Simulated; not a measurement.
# Angle-resolved view of bilayer CdCl2

Wanted: the bands by layer, the work function or ionisation potential, and valence spectra of bilayer CdCl2. Spin–orbit coupling is left out of the bands unless a step names it.

Main program and level: unnamed code; DFT, LDA, plane-wave PAW, default files, scalar-relativistic.

### 1. Set-up

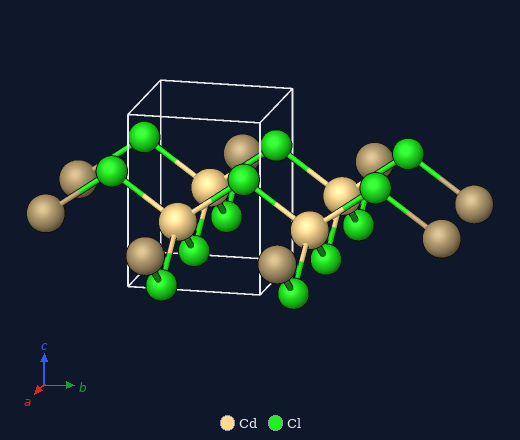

Start, viewed slightly off an axis; cadmium orange, chlorine green. 2×2×1 cells are drawn. Some periodic images of atoms are drawn too.

### 2. The crystal that the slab is cut from

The crystal itself, as given and without relaxation, is the reference for what the surface changes.

Contents of input.yaml:

```yaml
crystal:
  lattice:
    - [4.07707569, 0.0, 0.0]
    - [0.0, 4.07707569, 0.0]
    - [0.0, 0.0, 5.34655553]
  atoms:
    - { symbol: Cd, position: [0.5, 0.5, 0.5] }
    - { symbol: Cl, position: [0.5, 0.0, 0.76885136] }
    - { symbol: Cl, position: [0.0, 0.5, 0.23114864] }
kpoints:
  mp_grid: { grid: [8, 8, 6] }
scf:
  occupations: { method: fermi_dirac, width: 0.02 }
  n_extra_bands: 12
hamiltonian:
  xc: lda
  pseudopotentials: { kind: paw }
output:
  forces: true
  stress: true
  efg: { contact_densities: true }
  dos:
    projected: true
    de: 0.05
    e_range: [-30, 12]
    nscf_kmesh: { grid: [10, 10, 8] }
```

Started as:

```
dft run input.yaml --threads 4 --pin off --max-ram 8192MiB --backend cpu --events-out ev --progress --plain --runs-dir out
```

Numbers of over 12 decimals in the logs are rounded to 6 here.

Log:

```text
scf.n_extra_bands = 12 over 17 filled bands (N_el = 34.0): the run solves 29 bands
Cd: output.efg is read without spin–orbit coupling, which moves field gradients at and beside such atoms by some per cent and up to a factor of two; PAW files take it under magnetization.noncollinear and magnetization.spin_orbit
Engine: dft, x86_64-unknown-linux-gnu
Pseudopotentials: kind: paw
Pseudopotential: Cd, paw, valence charge 20, recommended cutoff 420 eV (normal), Cd.paw
Pseudopotential: Cl, paw, valence charge 7, recommended cutoff 420 eV (normal), Cl.paw
Functional definition: SPW92
  exchange = slater_x
  correlation = pw_c
Crystal: 3 atoms, lattice volume = 88.873 Å³
Basis set: ecut = 420 eV, 1753 PW (Γ)
Bands: 29, of which v1, the nominal top of the filled ones, is band 17 counted from 1 (16 counted from 0)
Symmetry: 8 space group operations
Space group: P-4m2 (ITA 115), of the structure as read, at distance tolerance 4.5e-5 Å
k-points: 60 of 384 (time reversal used)
Non-local potential: Cd, projectors of the file, l = 0: 3, l = 1: 2, l = 2: 2, l = 3: 1
Non-local potential: Cl, projectors of the file, l = 0: 2, l = 1: 2, l = 2: 2
PAW form: soft (Blöchl's): semilocal exchange-correlation on the pseudo side does not see the compensation charge
PAW frozen core: Cd, regenerated for the run's functional, and the local potential with it (the file was generated under x = pbe(κ = 0.804, μ = 0.219515), c = pbe(β = 0.066725))
PAW frozen core: Cl, regenerated for the run's functional, and the local potential with it (the file was generated under x = pbe(κ = 0.804, μ = 0.219515), c = pbe(β = 0.066725))
PAW one-centre angular grid: Cd, 590 points (default); XC on 64 Gauss nodes
PAW one-centre angular grid: Cl, 110 points (default); XC on 64 Gauss nodes
Initial density: superposition of atomic densities (neutral atoms: chi_scale 0, normalization atom), corrected by the library's trained network
Initial wavefunctions: pseudopotential atomic-orbital guess
Functional: x = slater, c = lda
SCF iter   1: F=—  HF=-10208.825773 eV  |F-HF|=—  |Δ(HF+E_count)|=         —  Δρ=7.33e-3  dr2=4.81e-2  ethr=1.77e-3  ⟨swp⟩=6.0  Hψ=8370  notcnv=0  defer=45
preconditioner: auto → Resta (q_TF=auto, 2.325 Å⁻¹)  ε∞=2.6  [insulator: Δε(μ)=2.605 eV  Ē_g=15.664 eV  σ=0.020 eV  W_gap=1.00  n_scr=18 (ndim 8)  ℏωp=20.1 eV  f_vac=0.191  D(μ)=0.00/eV (n_scr^D=0)  ε∞_Penn≈2.6]
SCF iter   2: F=—  HF=-10208.812068 eV  |F-HF|=—  |Δ(HF+E_count)|=   1.37e-2  Δρ=3.01e-3  dr2=6.70e-3  ethr=1.42e-4  ⟨swp⟩=3.0  Hψ=3303  notcnv=0  defer=291
SCF iter   3: F=—  HF=-10208.810156 eV  |F-HF|=—  |Δ(HF+E_count)|=   1.91e-3  Δρ=8.29e-4  dr2=4.63e-4  ethr=1.97e-5  ⟨swp⟩=2.0  Hψ=1837  notcnv=0  defer=291
SCF iter   4: F=—  HF=-10208.810098 eV  |F-HF|=—  |Δ(HF+E_count)|=   5.79e-5  Δρ=2.20e-4  dr2=4.76e-5  ethr=1.36e-6  ⟨swp⟩=2.9  Hψ=2472  notcnv=0  defer=291
SCF iter   5: F=—  HF=-10208.810073 eV  |F-HF|=—  |Δ(HF+E_count)|=   2.49e-5  Δρ=6.22e-5  dr2=3.60e-6  ethr=1.40e-7  ⟨swp⟩=2.2  Hψ=2174  notcnv=0  defer=291
SCF iter   6: F=—  HF=-10208.810076 eV  |F-HF|=—  |Δ(HF+E_count)|=   2.82e-6  Δρ=1.19e-5  dr2=1.56e-7  ethr=1.06e-8  ⟨swp⟩=2.8  Hψ=2265  notcnv=0  defer=291
SCF iter   7: F=-10208.810076 eV  HF=-10208.810076 eV  |F-HF|=5.22e-9  |Δ(HF+E_count)|=   8.44e-8  Δρ=2.46e-6  dr2=6.24e-9  ethr=2.94e-10  ⟨swp⟩=9.3  Hψ=7705  notcnv=0
SCF 1 converged in 7 iterations: F = -10208.810076 eV  dr2 = 6.24e-9
  greatest PAW one-centre occupation: 1.000 electrons in one spin orbital (limit 2), on the Cd atom at site 0 (counted from 0), in its partial waves of l = 0
NSCF: frozen V_eff on 105 k-points
SCF converged after 7 iterations
Free energy (F): -10208.810076 eV
Harris-Foulkes:  -10208.810076 eV  (|F-HF|=5.22e-9)
Internal energy: -10208.810076 eV  (E = F + TS)
E sigma→0 (E₀):  -10208.810076 eV
Fermi energy:    3.203706 eV
--- Per-component energies (eV) ---
  E_band       = -636.659885
  E_kinetic    = 824.219289
  E_local      = -5143.985220  (includes V_loc(G=0)·N_el)
  E_nonlocal   = 102.720333
  E_hartree    = 2290.407354
  E_xc         = -384.636594
  E_vxc        = -460.756648  (∫ρ·V_xc dr)
  E_paw        = -5199.025028  (= ΣΔE_a)
  E_vpaw       = -539.674458  (= ΣTr[D̂ρ^β])
  E_aug_tail   = 0.000211  (compensation charges beyond the density's cutoff)
  E_ewald      = -2699.657975
  E_core_change = 1.147552  (= ΣΔE_core)
  E_smearing   = -0.000000  (= −TS)
  E_closure    = -0.000000  (closes the sum)
  Σ components = -10208.810076   (vs F -10208.810076, Δ=0.00e0)
--- Forces (eV/Å), atoms counted from 1 ---
  atom   1  Cd    -0.00000000     0.00000000     0.00000000
  atom   2  Cl     0.00000000     0.00000000    -0.31421748
  atom   3  Cl     0.00000000    -0.00000000     0.31421748
  max |Σ_I F_I| component: 1.67e-16 eV/Å
--- Stress (GPa, compression-positive) ---
       -2.997800       0.000000       0.000000
        0.000000      -2.997800      -0.000000
        0.000000      -0.000000      -2.628550
  P = ⅓ Tr σ = -2.8747 GPa (-28.747 kbar)
--- PAW observables at the nuclei: V_zz in 10²¹ V/m², potentials from the cell's mean, atoms counted from 1 ---
  atom   1  Cd V_zz =    +2.048740   η = 0.0000   by run symmetry: allowed
            electrostatic potential = -7699.855361 V   contact ρ = 1031694.883621 e/Å³
  atom   2  Cl V_zz =   -13.547270   η = 0.7803   by run symmetry: allowed
            electrostatic potential = -1773.151340 V   contact ρ = 23906.843485 e/Å³
  atom   3  Cl V_zz =   -13.547270   η = 0.7803   by run symmetry: allowed
            electrostatic potential = -1773.151340 V   contact ρ = 23906.843485 e/Å³
--- Band table (eV; the first three rows and the last of 60) ---
  k-point 0: bands = [... 13 lower, 0.4951, 1.7429, 1.8348, 1.8348, 4.5451, 7.5778, 9.7865, 11.1808, ... 8 higher]
  k-point 1: bands = [... 13 lower, 0.5550, 1.5327, 1.7674, 1.7674, 4.8853, 7.6209, 9.9222, 11.2146, ... 8 higher]
  k-point 2: bands = [... 13 lower, 0.6999, 1.1647, 1.6076, 1.6076, 5.5914, 7.5952, 10.3185, 11.2925, ... 8 higher]
  k-point 59: bands = [... 13 lower, 0.4046, 0.4046, 0.7096, 1.1263, 7.7564, 9.1861, 9.1861, 11.6371, ... 8 higher]
```

Wall time 6.7 s (4 threads of Intel Xeon at 2.60GHz (Ice Lake), shared host); peak memory 0.56 GiB; 24 s of CPU time.

Numbers from this step:

```
free energy                                    : -10208.8101 eV
Fermi energy                                   : 3.204 eV
symmetry operations                            : 8
pressure                                       : -2.875 GPa
gap on the k-mesh                              : 2.710 eV
zero of energy                                 : valence-band maximum
share of occupied states in no projected shell : 0.0076 of the occupied states in the window
```

The DOS has structure finer than the step of the table below, so its rows give means over 2 eV, whole bins alone (the curve runs from -14.9 to 13.3 eV). Peaks (eV: height): total -13.1: 20.1, -6.6: 13.9, -6.2: 25.3, -0.3: 10.2; Cl 3p -3.4: 2.14, -1.1: 6.22, -0.3: 9.89; Cd 4d -6.6: 12.8, -6.2: 24.2; Cl 3s -13.1: 19.0; Cd 5s -13.2: 0.495, -3.4: 0.834, 4.2: 1.11.

* holds the states left over by the projection beside any projected weight of its own. DOS against E, zero at the valence-band maximum; means over each step; values in states/eV/cell:

| E (eV) | total | Cl 3p | Cd 4d | Cl 3s | Cd 5s | Cd 5p* |
| --- | --- | --- | --- | --- | --- | --- |
| -12 | 0.560 | 0.00236 | 0.0160 | 0.533 | 0.00677 | 2.0e-4 |
| -10 | 0 | 0 | 0 | 0 | 0 | 0 |
| -8 | 0 | 0 | 0 | 0 | 0 | 0 |
| -6 | 5.00 | 0.205 | 4.74 | 0.0443 | 0.00917 | 0.00577 |
| -4 | 0.652 | 0.444 | 0.0170 | 0.0158 | 0.167 | 0.00742 |
| -2 | 2.62 | 2.34 | 0.0993 | 0.0211 | 0.0854 | 0.0662 |
| 0 | 2.73 | 2.61 | 0.0946 | 0.00284 | 0.00563 | 0.0233 |
| 2 | 0.00455 | 9.7e-4 | 0 | 4.8e-4 | 0.00301 | 9.3e-5 |
| 4 | 0.740 | 0.203 | 4.9e-4 | 0.0365 | 0.459 | 0.0413 |
| 6 | 0.827 | 0.0887 | 7.1e-4 | 0.00451 | 0.161 | 0.572 |
| 8 | 2.01 | 0.0480 | 0.00154 | 8.9e-4 | 0.0134 | 1.95 |
| 10 | 2.60 | 0.0169 | 1.0e-3 | 4.5e-4 | 0.0103 | 2.57 |
| 12 | 2.45 | 0.00820 | 6.7e-4 | 3.0e-4 | 0.00307 | 2.44 |

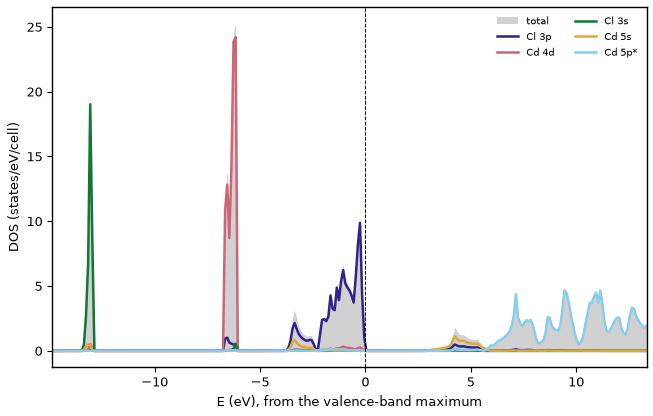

DOS against E.

Maxima picked by a test of local sharpness, so broad peaks and shoulders can be missing; peaks within 0.45 eV of a curve's cut are left out. Valence peaks, by row:

| photon energy (eV) | binding energy (eV) | height (% of the maximum within 13 eV) | main shell | its share (%) |
| --- | --- | --- | --- | --- |
| 21.2 | 6.328 | 28.75 | Cd 4d | 79.59 |
| 21.2 | 3.278 | 19.8 | Cl 3p | 98.43 |
| 21.2 | 1.028 | 76.2 | Cl 3p | 99.05 |
| 21.2 | 0.3281 | 100 | Cl 3p | 99.49 |
| 150 | 13.08 | 44.98 | Cl 3s | 98.55 |
| 150 | 6.328 | 27.54 | Cd 4d | 72.99 |
| 150 | 3.278 | 21.62 | Cl 3p | 90.11 |
| 150 | 1.028 | 76.23 | Cl 3p | 98.95 |
| 150 | 0.3281 | 100 | Cl 3p | 99.43 |
| 600 | 13.08 | 14.17 | Cl 3s | 92.79 |
| 600 | 6.278 | 100 | Cd 4d | 98.63 |
| 600 | 3.278 | 4.944 | Cl 3p | 61.78 |
| 600 | 1.028 | 14.65 | Cl 3p | 80.71 |
| 600 | 0.3281 | 17.68 | Cl 3p | 88.17 |
| 1487 | 13.08 | 18.94 | Cl 3s | 94.22 |
| 1487 | 6.278 | 100 | Cd 4d | 98.77 |
| 1487 | 3.328 | 4.201 | Cl 3p | 44.08 |
| 1487 | 1.028 | 10.08 | Cl 3p | 71.35 |
| 1487 | 0.3281 | 11.61 | Cl 3p | 81.68 |
| 5415 | 13.08 | 55.76 | Cl 3s | 96.48 |
| 5415 | 6.278 | 100 | Cd 4d | 97.35 |
| 5415 | 3.328 | 8.239 | Cd 5s | 56.82 |
| 5415 | 1.028 | 8.735 | Cl 3p | 62.5 |
| 5415 | 0.3281 | 9.533 | Cl 3p | 75.49 |

Recipe: projected DOS times atomic cross section and asymmetry factor (linear light, 30° from the polarisation), occupied states only, Fermi edge at 300 K, a Lorentzian width of 0.1 eV growing by 0.05 eV per eV of binding energy, and a resolution of 0.2 eV. Curves are cut 10 eV under the photon energy, above any shell that the free atom's threshold puts out of reach, or at the lower edge of the window: 11.2 eV at 21.2 eV, 14.9 eV at 150 eV, 14.9 eV at 600 eV, 14.9 eV at 1486.7 eV and 14.9 eV at 5414.7 eV. Matrix elements of the solid and inelastic losses aren't modelled, nor non-dipole terms, which matter above 3 keV.

Share of each shell in the spectrum's area (%), by photon energy:

| shell | 21.2 eV | 150 eV | 600 eV | 1486.7 eV | 5414.7 eV |
| --- | --- | --- | --- | --- | --- |
| Cd 5s | 0.0 | 0.6 | 0.5 | 0.8 | 3.6 |
| Cd 4d | 12.1 | 8.3 | 69.3 | 71.0 | 52.2 |
| Cl 3s | 0.0 | 23.5 | 12.0 | 16.7 | 37.6 |
| Cl 3p | 87.8 | 67.5 | 18.2 | 11.3 | 6.4 |

Cross sections used, in Mb an electron:

| shell | 21.2 eV | 150 eV | 600 eV | 1486.7 eV | 5414.7 eV |
| --- | --- | --- | --- | --- | --- |
| Cd 5s | 0.0084 | 0.012 | 0.0017 | 3.6e-4 | 3.2e-5 |
| Cd 4d | 0.96 | 0.037 | 0.022 | 0.0026 | 4.5e-5 |
| Cl 3s | - | 0.079 | 0.0077 | 0.0012 | 5.8e-5 |
| Cl 3p | 2.7 | 0.088 | 0.0047 | 3.8e-4 | 5.6e-6 |

(Continued in part 2 of 4.)

[Logs are printed without paths, hosts, clocks, repeated set-up lines and the standing remarks that a program may print on its own settings, such as how far it seeks lower states.]

[Hosts, paths, dates, database ids (printed as entryN), source tags and the programs' standing remarks are cut or masked in the printed files.]

[Maps of the electrostatic potential energy from the program leave out the sawtooth potential of an applied field or a dipole correction, so their vacuum need not be flat; work functions include it.]
